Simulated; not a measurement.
## TiO₂: field-gradient calculation

The run: field-gradient calculation of TiO₂ (12 atoms in the cell). Method and program: DFT PBEsol, scalar-relativistic, plane waves, PAW, no spin polarisation.

The structure derives from a Materials Project entry.

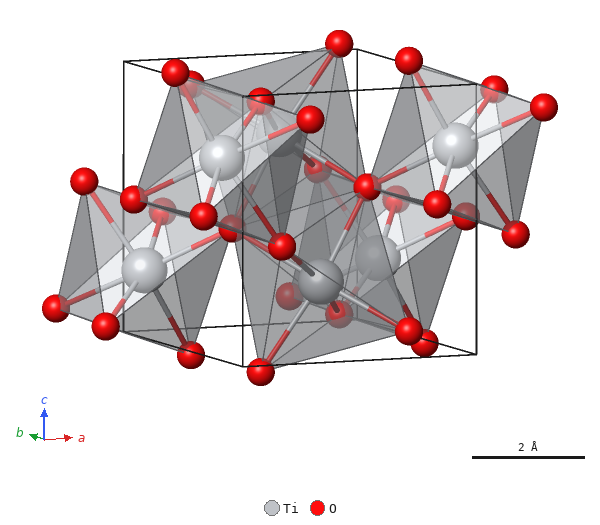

**Figure 1.** The input geometry (polyhedral view of the cell of the calculation, seen slightly off an axis; polyhedra are completed across the faces of the cell).

### The input
```yaml
crystal:
  lattice:
    - [4.5377931366, 0.0, 0.0]
    - [0.0, 5.4949478188, 0.0]
    - [0.0, 0.0, 4.8789254403]
  atoms:
    - { symbol: Ti, position: [0.5, 0.6751292633, 0.75] }
    - { symbol: Ti, position: [0.0, 0.8248707367, 0.25] }
    - { symbol: Ti, position: [0.5, 0.3248707367, 0.25] }
    - { symbol: Ti, position: [0.0, 0.1751292633, 0.75] }
    - { symbol: O, position: [0.7284324575, 0.6182171587, 0.0812061765] }
    - { symbol: O, position: [0.2284324575, 0.8817828413, 0.9187938235] }
    - { symbol: O, position: [0.7715675425, 0.8817828413, 0.5812061765] }
    - { symbol: O, position: [0.2715675425, 0.6182171587, 0.4187938235] }
    - { symbol: O, position: [0.7284324575, 0.3817828413, 0.5812061765] }
    - { symbol: O, position: [0.2284324575, 0.1182171587, 0.4187938235] }
    - { symbol: O, position: [0.7715675425, 0.1182171587, 0.0812061765] }
    - { symbol: O, position: [0.2715675425, 0.3817828413, 0.9187938235] }
basis:
  ecutwfc: 420
kpoints:
  mp_grid: { grid: [6, 4, 6] }
hamiltonian:
  xc: pbesol
scf:
  occupations: { method: fixed }
output:
  forces: true
  stress: true
  eigenvalues: true
  efg: {}
checkpoint:
  read: start.run
  write: ck
  compress: false
  write_wavefunctions: false
  write_every: 100000
```

Run on 4 threads of Arm Neoverse V1, 24 GiB of memory available, shared host.

Command:
```bash
dft run input.yaml --threads 4 --pin off --max-ram 10240MiB --backend cpu --events-out ev --progress --plain --runs-dir out
```

### Log
```
Engine: dft, aarch64-unknown-linux-gnu
Pseudopotentials: kind: paw
Pseudopotential: Ti, paw, valence charge 12, recommended cutoff 420 eV (normal), Ti.paw
Pseudopotential: O, paw, valence charge 6, recommended cutoff 420 eV (normal), O.paw
Functional definition: PBEsol
  exchange = pbesol_x
  correlation = pbesol_c
Crystal: 12 atoms, lattice volume = 121.656 Å³
Basis set: ecut = 420 eV, 2393 PW (Γ), exchange–correlation on 64×80×72 points (8 copies of the dense FFT grid, shifted against one another)
Bands: 60, of which v1, the nominal top of the filled ones, is band 48 counted from 1 (47 counted from 0)
Symmetry: 8 space group operations
Space group: Pbcn (ITA 60), of the structure as read, at distance tolerance 5.0e-5 Å
k-points: 48 of 144
Non-local potential: Ti, projectors of the file, l = 0: 3, l = 1: 2, l = 2: 3, l = 3: 1
Non-local potential: O, projectors of the file, l = 0: 2, l = 1: 2, l = 2: 1
PAW form: soft (Blöchl's): semilocal exchange-correlation on the pseudo side does not see the compensation charge
PAW frozen core: Ti, regenerated for the run's functional, and the local potential with it (the file was generated under x = pbe(κ = 0.804, μ = 0.2195149727645171), c = pbe(β = 0.06672455060314922))
PAW frozen core: O, regenerated for the run's functional, and the local potential with it (the file was generated under x = pbe(κ = 0.804, μ = 0.2195149727645171), c = pbe(β = 0.06672455060314922))
PAW one-centre angular grid: Ti, 590 points (default); XC on 64 Gauss nodes
PAW one-centre angular grid: O, 110 points (default); XC on 64 Gauss nodes
Initial density: read from a saved state, or passed on in memory by an earlier SCF of this step, an earlier step, the calling program or the single point that the run made first
Stability of the state it starts from, as read at its close in the unpolarized treatment: not read negative (Ritz values of 1 − χ₀K, real part plus size of imaginary part, from 0.98 to 2.0, by its mixing steps under the symmetry group of the SCF that read it)
Initial wavefunctions: pseudopotential atomic-orbital guess
Functional: x = pbesol(κ = 0.804, μ = 0.12345679012345678), c = pbesol(β = 0.046)
iter 1 solved again at ethr=3.60e-9 eV; its pass at ethr=3.10e-3 eV (dr2=3.45e-6 eV) is discarded
SCF iter   1: F=—  HF=-14399.303226 eV  |F-HF|=—  |Δ(HF+E_count)|=         —  Δρ=1.31e-7  dr2=1.54e-11  ethr=3.60e-9  ⟨swp⟩=4.0  Hψ=17903  notcnv=0  defer=468
eigensolver tolerance schedule: the retry pair's looser diagonalisation over-reported the residual by 224786.77 of it (diagonalisation noise at 0.35 of the residual, at the tolerance the schedule requests for it); recorded, not acted on — ethr = c·dr2/N_el stays at c = 1.0e-1
preconditioner: auto → Resta (q_TF=auto, 2.623 Å⁻¹)  ε∞=8.8  [insulator: Δε(μ)=2.660 eV  Ē_g=9.616 eV  n_scr=30 (ndim 8)  ℏωp=26.9 eV  f_vac=0.013  ε∞_Penn≈8.8]
SCF iter   2: F=-14399.303226 eV  HF=-14399.303226 eV  |F-HF|=1.46e-11  |Δ(HF+E_count)|=   2.03e-9  Δρ=1.40e-7  dr2=2.13e-11  ethr=1.00e-12  ⟨swp⟩=10.2  Hψ=10859  notcnv=0
SCF 1 converged in 2 iterations: F = -14399.303226 eV  dr2 = 2.13e-11
  greatest PAW one-centre occupation: 0.999 electrons in one spin orbital (limit 2), on the Ti atom at site 3 (counted from 0), in its partial waves of l = 0
SCF converged after 2 iterations
Free energy (F): -14399.303226 eV
Harris-Foulkes:  -14399.303226 eV  (|F-HF|=1.46e-11)
Internal energy: -14399.303226 eV  (E = F + TS)
E sigma→0 (E₀):  -14399.303226 eV
Fermi energy:    9.024585 eV
--- Per-component energies (eV) ---
  E_band       = -743.551726
  E_kinetic    = 2489.682367
  E_local      = -5938.501947  (includes V_loc(G=0)·N_el)
  E_nonlocal   = 401.463665
  E_hartree    = 2247.358148
  E_xc         = -974.332009
  E_vxc        = -1240.308183  (∫ρ·V_xc dr)
  E_paw        = -5298.118809  (= ΣΔE_a)
  E_vpaw       = -950.623958  (= ΣTr[D̂ρ^β])
  E_aug_tail   = 0.019977  (compensation charges beyond the density's cutoff)
  E_ewald      = -7327.714461
  E_core_change = 0.839841  (= ΣΔE_core)
  E_smearing   = -0.000000  (= −TS)
  E_closure    = -0.000000  (closes the sum)
  Σ components = -14399.303226   (vs F -14399.303226, Δ=0.00e0)
--- Forces (eV/Å), atoms counted from 1 ---
  atom   1  Ti     0.00000000     0.00005764     0.00000000
  atom   2  Ti     0.00000000    -0.00005764    -0.00000000
  atom   3  Ti     0.00000000    -0.00005764     0.00000000
  atom   4  Ti     0.00000000     0.00005764     0.00000000
  atom   5  O      0.00042064    -0.00015324    -0.00030349
  atom   6  O      0.00042064     0.00015324     0.00030349
  atom   7  O     -0.00042064     0.00015324    -0.00030349
  atom   8  O     -0.00042064    -0.00015324     0.00030349
  atom   9  O      0.00042064     0.00015324    -0.00030349
  atom  10  O      0.00042064    -0.00015324     0.00030349
  atom  11  O     -0.00042064    -0.00015324    -0.00030349
  atom  12  O     -0.00042064     0.00015324     0.00030349
  max |Σ_I F_I| component: 6.94e-18 eV/Å
--- Stress (GPa, compression-positive) ---
       -0.006793       0.000000       0.000000
        0.000000      -0.007709       0.000000
        0.000000       0.000000       0.000597
  P = ⅓ Tr σ = -0.0046 GPa (-0.046 kbar)
--- PAW observables at the nuclei: V_zz in 10²¹ V/m², potentials from the cell's mean, atoms counted from 1 ---
  atom   1  Ti V_zz =    +2.938842   η = 0.2947   by run symmetry: allowed
            electrostatic potential = -2527.440494 V   contact ρ = none
  atom   2  Ti V_zz =    +2.938842   η = 0.2947   by run symmetry: allowed
            electrostatic potential = -2527.440494 V   contact ρ = none
  atom   3  Ti V_zz =    +2.938842   η = 0.2947   by run symmetry: allowed
            electrostatic potential = -2527.440494 V   contact ρ = none
  atom   4  Ti V_zz =    +2.938842   η = 0.2947   by run symmetry: allowed
            electrostatic potential = -2527.440494 V   contact ρ = none
  atom   5  O  V_zz =    -2.536424   η = 0.5824   by run symmetry: allowed
            electrostatic potential = -624.668527 V   contact ρ = none
  atom   6  O  V_zz =    -2.536424   η = 0.5824   by run symmetry: allowed
            electrostatic potential = -624.668527 V   contact ρ = none
  atom   7  O  V_zz =    -2.536424   η = 0.5824   by run symmetry: allowed
            electrostatic potential = -624.668527 V   contact ρ = none
  atom   8  O  V_zz =    -2.536424   η = 0.5824   by run symmetry: allowed
            electrostatic potential = -624.668527 V   contact ρ = none
  atom   9  O  V_zz =    -2.536424   η = 0.5824   by run symmetry: allowed
            electrostatic potential = -624.668527 V   contact ρ = none
  atom  10  O  V_zz =    -2.536424   η = 0.5824   by run symmetry: allowed
            electrostatic potential = -624.668527 V   contact ρ = none
  atom  11  O  V_zz =    -2.536424   η = 0.5824   by run symmetry: allowed
            electrostatic potential = -624.668527 V   contact ρ = none
  atom  12  O  V_zz =    -2.536424   η = 0.5824   by run symmetry: allowed
            electrostatic potential = -624.668527 V   contact ρ = none
--- Band table (eV; the first three rows and the last of 48) ---
  k-point 0: bands = ["-47.0179", "-46.9933", "-46.9857", "-46.9791", "-23.6115", "-23.5207", "-23.4950", "-23.4323", "-23.4126", "-23.4108", "-23.3848", "-23.3625", "-23.3063", "-23.3033", "-23.2826", "-23.2806", "-8.7745", "-7.5114", "-7.3461", "-7.1380", "-7.1202", "-7.0660", "-6.8714", "-6.7709", "3.8923", "4.0148", "4.5245", "4.5501", "4.9717", "5.0471", "5.2464", "5.5856", "5.8552", "5.8770", "6.4997", "6.5111", "6.6638", "6.7869", "6.7920", "7.1887", "7.3928", "7.5291", "8.1104", "8.4847", "8.4983", "8.6165", "9.0121", "9.0246", "11.7455", "11.7516", "11.8945", "11.9180", "11.9323", "12.3927", "12.7331", "12.7562", "12.9367", "13.1636", "13.5647", "13.8429"]
  k-point 1: bands = ["-47.0153", "-46.9928", "-46.9862", "-46.9817", "-23.5929", "-23.5387", "-23.4837", "-23.4833", "-23.3881", "-23.3855", "-23.3688", "-23.3551", "-23.3163", "-23.3095", "-23.2991", "-23.2848", "-8.6717", "-7.5143", "-7.3825", "-7.2570", "-7.0120", "-7.0045", "-6.9618", "-6.8073", "4.0052", "4.2575", "4.4785", "4.5290", "4.5632", "5.1513", "5.3684", "5.4413", "5.8069", "5.9416", "6.3697", "6.6509", "6.6914", "6.8976", "7.0028", "7.0137", "7.4089", "7.7892", "7.9591", "8.1849", "8.3582", "8.6601", "8.8996", "8.9799", "11.8288", "11.8556", "11.8752", "11.9302", "12.0758", "12.3291", "12.7045", "12.8035", "13.0472", "13.2416", "13.4976", "13.8706"]
  k-point 2: bands = ["-47.0082", "-46.9914", "-46.9888", "-46.9876", "-23.5608", "-23.5417", "-23.5334", "-23.4541", "-23.4004", "-23.3543", "-23.3504", "-23.3500", "-23.3271", "-23.3249", "-23.3187", "-23.2956", "-8.3870", "-7.6383", "-7.4253", "-7.3610", "-7.0782", "-6.9264", "-6.9142", "-6.9040", "4.1260", "4.1729", "4.5579", "4.6165", "4.9338", "4.9491", "5.2454", "5.4484", "5.7057", "6.0788", "6.2987", "6.4334", "6.7767", "6.9841", "7.1398", "7.1680", "7.2162", "7.5772", "7.8678", "8.1407", "8.2331", "8.7170", "8.7788", "8.8389", "11.7668", "11.7824", "12.0166", "12.0428", "12.4195", "12.5162", "12.6407", "12.9135", "13.1399", "13.2717", "13.4160", "13.8277"]
  k-point 47: bands = ["-46.9939", "-46.9939", "-46.9939", "-46.9939", "-23.5569", "-23.5569", "-23.5569", "-23.5569", "-23.3390", "-23.3390", "-23.3390", "-23.3390", "-23.3091", "-23.3091", "-23.3091", "-23.3091", "-7.6462", "-7.6462", "-7.6462", "-7.6462", "-7.0314", "-7.0314", "-7.0314", "-7.0314", "4.4868", "4.4868", "4.4868", "4.4868", "5.0514", "5.0514", "5.0514", "5.0514", "6.2480", "6.2480", "6.2480", "6.2480", "7.2122", "7.2122", "7.2122", "7.2122", "7.7262", "7.7262", "7.7262", "7.7262", "8.2052", "8.2052", "8.2052", "8.2052", "12.0898", "12.0898", "12.0898", "12.0898", "12.5866", "12.5866", "12.5866", "12.5866", "13.0150", "13.0150", "13.0150", "13.0150"]
```

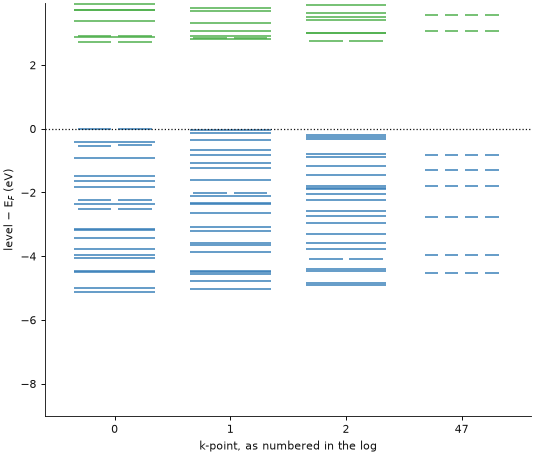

**Figure 2.** Kohn–Sham levels near the Fermi level (dotted) at the few k-points that the log prints; levels within 0.02 eV of each other stand side by side. Among these points the highest filled and lowest empty levels are 2.72 eV apart; the gap on the full mesh, 2.66 eV, has an edge at a point that isn't printed.

### Summary

- outcome: converged
- space group (tolerance 0.01 Å): Pbcn (60)
- electrons treated: 96
- free energy: −14399.3032 eV
- Fermi energy: 9.025 eV
- gap on the k-point mesh: 2.66 eV
- pressure: 0.00 GPa
- field gradient V_zz (10²¹ V/m²): Ti 2.94, Ti 2.94, Ti 2.94, Ti 2.94, O −2.54, O −2.54, O −2.54, O −2.54 (the first 8 of 12 sites)
- largest force (length of the vector): 0.001 eV/Å
- wall time: 5.1 s (CPU time 18 s)
- peak memory: 0.63 GiB
